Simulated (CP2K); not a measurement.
# C2H2 (acetylene): HF/3-21G

Aim: the vertical ionisation energy of C2H2 (acetylene) at HF/3-21G, from 2 runs. 

Program for the calculation: CP2K 2026.2.

4 further runs of the same task are left out: 4 set aside as unsound or not needed.

**What was measured.**

NIST CCCBDB quotes, for the gas: vertical ionisation energy 11.49 eV.

The runs below are set against these values where they give the same quantity.

## 1. The molecule

C2H2 has 4 atoms, charge 0, and is taken as a singlet. SMILES: `C#C`. The shape is that of a PBE0-D4/def2-TZVP optimisation.

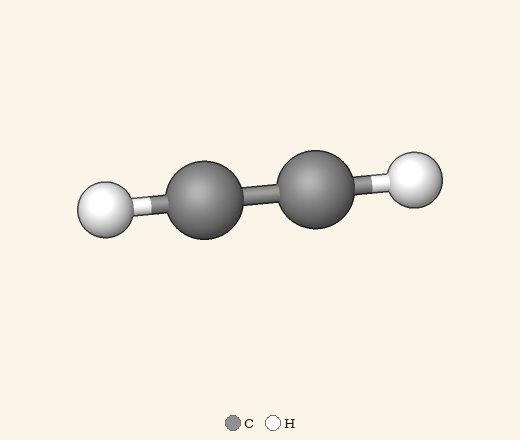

The structure, seen from a chosen angle (carbon grey, hydrogen white).

## 2. The energy at HF/3-21G

molecule.xyz

```xyz
4

C      0.155500    -0.542100     0.200400
C     -0.155500     0.542100    -0.200400
H      0.432200    -1.506500     0.556900
H     -0.432200     1.506500    -0.556900
```

mol.inp

```
&global
    project mol
    run_type ENERGY
    print_level MEDIUM
&end global

&force_eval
    method Quickstep
    &dft
        basis_set_file_name ./3_21g.basis
        potential_file_name POTENTIAL
        &qs
            method GAPW
            eps_default 1.0E-10
        &end qs
        &mgrid
            cutoff 280
            rel_cutoff 50
            ngrids 4
        &end mgrid
        &poisson
            periodic NONE
            poisson_solver WAVELET
        &end poisson
        &scf
            scf_guess ATOMIC
            eps_scf 1.0E-07
            max_scf 80
            added_mos 10
            &diagonalization
                algorithm STANDARD
            &end diagonalization
            &mixing
                method DIRECT_P_MIXING
                alpha 0.4
            &end mixing
        &end scf
        &xc
            &xc_functional NONE
            &end xc_functional
            &hf
                fraction 1
                &screening
                    eps_schwarz 1.0E-10
                &end screening
                &memory
                    max_memory 1050
                &end memory
            &end hf
        &end xc
        &print
            &moments
                periodic F
                reference COM
                max_moment 1
            &end moments
            &mo ON
                energies T
                occupation_numbers T
                ndigits 6
                &each
                    qs_scf 0
                &end each
                add_last NUMERIC
            &end mo
            &lowdin ON
            &end lowdin
            &hirshfeld OFF
            &end hirshfeld
        &end print
    &end dft
    &subsys
        &cell
            abc 13 13 13
            periodic NONE
        &end cell
        &topology
            coord_file_name molecule.xyz
            coord_file_format XYZ
            &center_coordinates
            &end center_coordinates
        &end topology
        &kind C
            basis_set 3-21G
            potential ALL
            lebedev_grid 194
            radial_grid 100
        &end kind
        &kind H
            basis_set 3-21G
            potential ALL
            lebedev_grid 194
            radial_grid 100
        &end kind
    &end subsys
&end force_eval
```

Command:

```bash
$ OMP_NUM_THREADS=1 cp2k.psmp -i mol.inp -o mol.out
```

The program printed:

```text
CP2K| version string:                                       CP2K version 2026.2
[...]
 GLOBAL| Method name                                                        CP2K
[...]
 GLOBAL| Run type                                                         ENERGY
[...]
 DFT| Spin restricted Kohn-Sham (RKS) calculation                            RKS
 DFT| Multiplicity                                                             1
[...]
 DFT| Charge                                                                   0
[...]
 QS| Method:                                                                GAPW
[...]
 QS| Density cutoff [a.u.]:                                                140.0
[...]
 QS| Relative density cutoff [a.u.]:                                        25.0
[...]
                             - Atoms:                                          4
[...]
                             - Spherical basis functions:                     22
[...]
 Number of electrons:                                                         14
[...]
     1 P_Mix/Diag. 0.40E+00    1.7     0.68180866       -76.8124753121 -7.68E+01
[...]
    14 DIIS/Diag.  0.30E-07    1.2     0.00000004       -76.3964579385 -2.42E-13
  *** SCF run converged in    14 steps ***
[...]
  Overlap energy of the core charge distribution:               0.00007548758957
  Self energy of the core charge distribution:                -61.04644115584121
  Core Hamiltonian energy:                                    -13.60704386296818
  Hartree energy:                                              25.45135809224560
  Exchange-correlation energy:                                  0.00000000000000
  Hartree-Fock Exchange energy:                               -10.92674960409702
[...]
                     Mulliken Population Analysis
 #  Atom  Element  Kind  Atomic population                           Net charge
       1     C        1          6.335969                             -0.335969
       2     C        1          6.335969                             -0.335969
       3     H        2          0.664031                              0.335969
       4     H        2          0.664031                              0.335969
 # Total charge                             14.000000                  0.000000
[...]
  Dipole moment [Debye]
    X=  0.1312186E-13 Y=  0.3470943E-13 Z=  0.9453382E-14  Total=      0.0000000
 ENERGY| Total FORCE_EVAL ( QS ) energy [hartree]            -76.396457938482698
[...]
```

Run time: 19 s. Hardware: 1 thread of Arm Neoverse V1, shared host; peak memory 0.85 GiB.

## 3. The doublet cation

molecule.inp

```
&GLOBAL
  PROJECT molecule
  RUN_TYPE ENERGY
  PRINT_LEVEL MEDIUM
&END GLOBAL

&FORCE_EVAL
  METHOD QS
  &DFT
    BASIS_SET_FILE_NAME ./3_21g.basis
    POTENTIAL_FILE_NAME POTENTIAL
    CHARGE 1
    MULTIPLICITY 2
    SPIN_POLARIZED T
    &QS
      METHOD GAPW
      EPS_DEFAULT 1.0E-10
    &END QS
    &MGRID
      CUTOFF 280
      REL_CUTOFF 50
      NGRIDS 4
    &END MGRID
    &POISSON
      PERIODIC NONE
      POISSON_SOLVER WAVELET
    &END POISSON
    &SCF
      SCF_GUESS ATOMIC
      EPS_SCF 1.0E-06
      MAX_SCF 30
      &OT ON
        MINIMIZER DIIS
        PRECONDITIONER FULL_ALL
      &END OT
      &OUTER_SCF
        EPS_SCF 1.0E-06
        MAX_SCF 8
      &END OUTER_SCF
    &END SCF
    &XC
      &XC_FUNCTIONAL NONE
      &END XC_FUNCTIONAL
      &HF
        FRACTION 1
        &SCREENING
          EPS_SCHWARZ 1.0E-10
          SCREEN_ON_INITIAL_P F
        &END SCREENING
        &INTERACTION_POTENTIAL
          POTENTIAL_TYPE COULOMB
        &END INTERACTION_POTENTIAL
        &MEMORY
          MAX_MEMORY 1050
        &END MEMORY
      &END HF
    &END XC
    &PRINT
      &MOMENTS
        PERIODIC F
        REFERENCE COM
        MAX_MOMENT 1
      &END MOMENTS
      &MO_CUBES
        NLUMO 5
        NHOMO -1
        WRITE_CUBE F
      &END MO_CUBES
      &LOWDIN ON
      &END LOWDIN
      &HIRSHFELD OFF
      &END HIRSHFELD
      &MO_MOLDEN ON
        NDIGITS 8
        NLUMO 5
      &END MO_MOLDEN
    &END PRINT
  &END DFT
  &SUBSYS
    &CELL
      ABC [angstrom] 13 13 13
      PERIODIC NONE
    &END CELL
    &COORD
      SCALED T
      C    0.51196154   0.45830000   0.51541538
      C    0.48803846   0.54170000   0.48458462
      H    0.53324615   0.38411538   0.54283846
      H    0.46675385   0.61588462   0.45716154
    &END COORD
    &KIND C
      BASIS_SET 3-21G
      POTENTIAL ALL
      LEBEDEV_GRID 194
      RADIAL_GRID 100
    &END KIND
    &KIND H
      BASIS_SET 3-21G
      POTENTIAL ALL
      LEBEDEV_GRID 194
      RADIAL_GRID 100
    &END KIND
  &END SUBSYS
&END FORCE_EVAL
```

Command:

```bash
$ OMP_NUM_THREADS=1 cp2k.psmp -i molecule.inp -o molecule.out
```

The program printed:

```text
CP2K| version string:                                       CP2K version 2026.2
[...]
 GLOBAL| Method name                                                        CP2K
[...]
 GLOBAL| Run type                                                         ENERGY
[...]
 DFT| Spin unrestricted (spin-polarized) Kohn-Sham calculation               UKS
 DFT| Multiplicity                                                             2
[...]
 DFT| Charge                                                                   1
[...]
 QS| Method:                                                                GAPW
[...]
 QS| Density cutoff [a.u.]:                                                140.0
[...]
 QS| Relative density cutoff [a.u.]:                                        25.0
[...]
                             - Atoms:                                          4
[...]
                             - Spherical basis functions:                     22
[...]
 Number of electrons:                                                          7
[...]
     1 OT DIIS     0.15E+00    1.9     0.26906147       -72.1667296232 -7.22E+01
[...]
     3 OT DIIS     0.15E+00    1.6     0.00000067       -76.0235680191 -3.48E-10
  *** SCF run converged in     3 steps ***
[...]
  Overlap energy of the core charge distribution:               0.00007548762656
  Self energy of the core charge distribution:                -61.04644115584121
  Core Hamiltonian energy:                                    -13.89472961603158
  Hartree energy:                                              25.85610882597592
  Exchange-correlation energy:                                  0.00000000000000
  Hartree-Fock Exchange energy:                               -10.65978732270159
[...]
                     Mulliken Population Analysis
 #  Atom  Element  Kind  Atomic population (alpha,beta) Net charge  Spin moment
       1     C        1         3.269228     2.734227    -0.003455     0.535001
       2     C        1         3.269417     2.734039    -0.003456     0.535378
       3     H        2         0.230682     0.265860     0.503457    -0.035178
       4     H        2         0.230672     0.265874     0.503454    -0.035202
 # Total charge and spin        7.000000     6.000000     1.000000     1.000000
[...]
  Dipole moment [Debye]
    X=  0.7287670E-05 Y= -0.2858997E-04 Z=  0.9125500E-05  Total=      0.0000309
[...]
 HOMO - LUMO gap [eV] :   11.531002
 ENERGY| Total FORCE_EVAL ( QS ) energy [hartree]            -76.023568019148556
[...]
```

It took 57 s on 1 thread of Arm Neoverse V1, shared host; peak memory 0.91 GiB.

## 4. Summary of results

Level: HF/3-21G.

```
                                          quantity         value
                        singlet C2H2: total energy  -76.39646 Eh
                       singlet C2H2: dipole moment        0.00 D
                         singlet C2H2: HOMO energy     -11.15 eV
                         singlet C2H2: LUMO energy       6.06 eV
                       singlet C2H2: HOMO–LUMO gap      17.22 eV
                      doublet cation: total energy  -76.02357 Eh
doublet cation: HOMO energy (highest over α and β)     -20.74 eV
 doublet cation: LUMO energy (lowest over α and β)      -9.21 eV
                              doublet cation: ⟨S²⟩         0.753
vertical ionisation energy (to the doublet cation)     10.147 eV
```

What this shows: The vertical ionisation energy comes to 10.15 eV (979 kJ/mol). −ε(HOMO) before ionisation, 11.15 eV, is 1.01 eV above this ionisation energy. The measured vertical value is 11.49 eV (NIST CCCBDB): this level is 1.34 eV (12 %) too low.
